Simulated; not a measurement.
# BaO: band edges and thermopower

BaO in the cubic space group Fm3̄m; a = 5.500 Å. The bands were computed in Quantum ESPRESSO with LDA on 18 × 18 × 18 k-points. The Boltzmann equation is solved for rigid bands with a constant relaxation time τ.

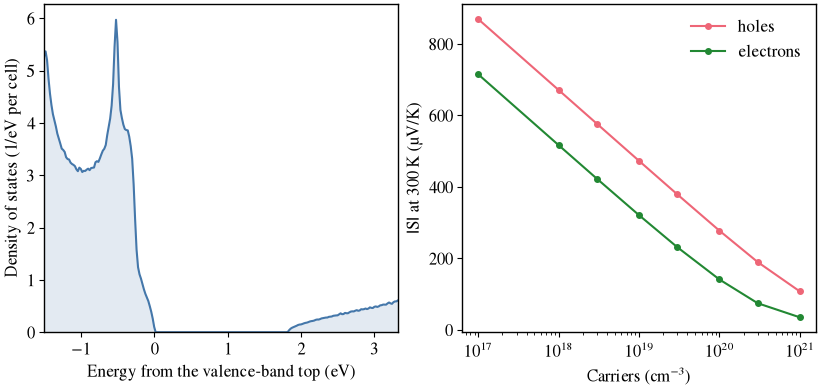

The computed gap is 1.82 eV; gaps from LDA are as a rule too small. Within 0.3 eV of the edges of the gap the cell has 0.33 states below and 0.040 above, both spins counted. Where an edge holds more states, the same number of carriers leaves the Fermi level further out of the band, so |S| is larger for holes: 278 against 141 µV/K for electrons at 10²⁰ cm⁻³.

Wall times in the study that this comes from, which may hold more runs than are used here (LDA, BaO, 2 atoms), on shared hosts:

| program | run | k-mesh | cutoff | dense mesh | hardware | runs | wall time |
| --- | --- | --- | --- | --- | --- | --- | --- |
| Quantum ESPRESSO's pw.x | SCF | 6×6×6 | 84 Ry | – | 4 MPI ranks of Intel Xeon Platinum 8375C at 2.90GHz (Ice Lake) | 1 | 3.6 s |
| Quantum ESPRESSO's pw.x | SCF | 8×8×8 | 84 Ry | – | 4 MPI ranks of Intel Xeon Platinum 8375C at 2.90GHz (Ice Lake) | 7 | 6.5 to 13 s each |
| Quantum ESPRESSO's pw.x | states at fixed density | 20×20×20 | 84 Ry | 20×20×20 | 4 MPI ranks of Intel Xeon Platinum 8375C at 2.90GHz (Ice Lake) | 1 | 27 s |
| Quantum ESPRESSO's pw.x | bands at fixed density | – | 84 Ry | – | 4 MPI ranks of Intel Xeon Platinum 8375C at 2.90GHz (Ice Lake) | 7 | 1.7 to 17 s each |
| Quantum ESPRESSO's ph.x | phonons by linear response | 8×8×8 | 84 Ry | – | 4 MPI ranks of Intel Xeon Platinum 8375C at 2.90GHz (Ice Lake) | 1 | 75 s |
| Quantum ESPRESSO's dynmat.x | zone-centre modes, IR and Raman | 8×8×8 | 84 Ry | – | 1 thread of Intel Xeon Platinum 8375C at 2.90GHz (Ice Lake) | 2 | 0.56 s each |
| Quantum ESPRESSO's pw.x | SCF | 8×8×8 | 45 Ry | – | 4 MPI ranks of Intel Xeon Platinum 8375C at 2.90GHz (Ice Lake) | 1 | 4.5 s |
| Quantum ESPRESSO's pw.x | states at fixed density | 18×18×18 | 45 Ry | 18×18×18 | 4 MPI ranks of Intel Xeon Platinum 8375C at 2.90GHz (Ice Lake) | 1 | 8.5 s |
| Quantum ESPRESSO's pw.x | bands at fixed density | – | 45 Ry | – | 4 MPI ranks of Intel Xeon Platinum 8375C at 2.90GHz (Ice Lake) | 1 | 7.4 s |

Each time is that of one step. Some steps read the files of earlier runs, which need not all be listed here.

[This study's Quantum ESPRESSO runs used version 7.5.]
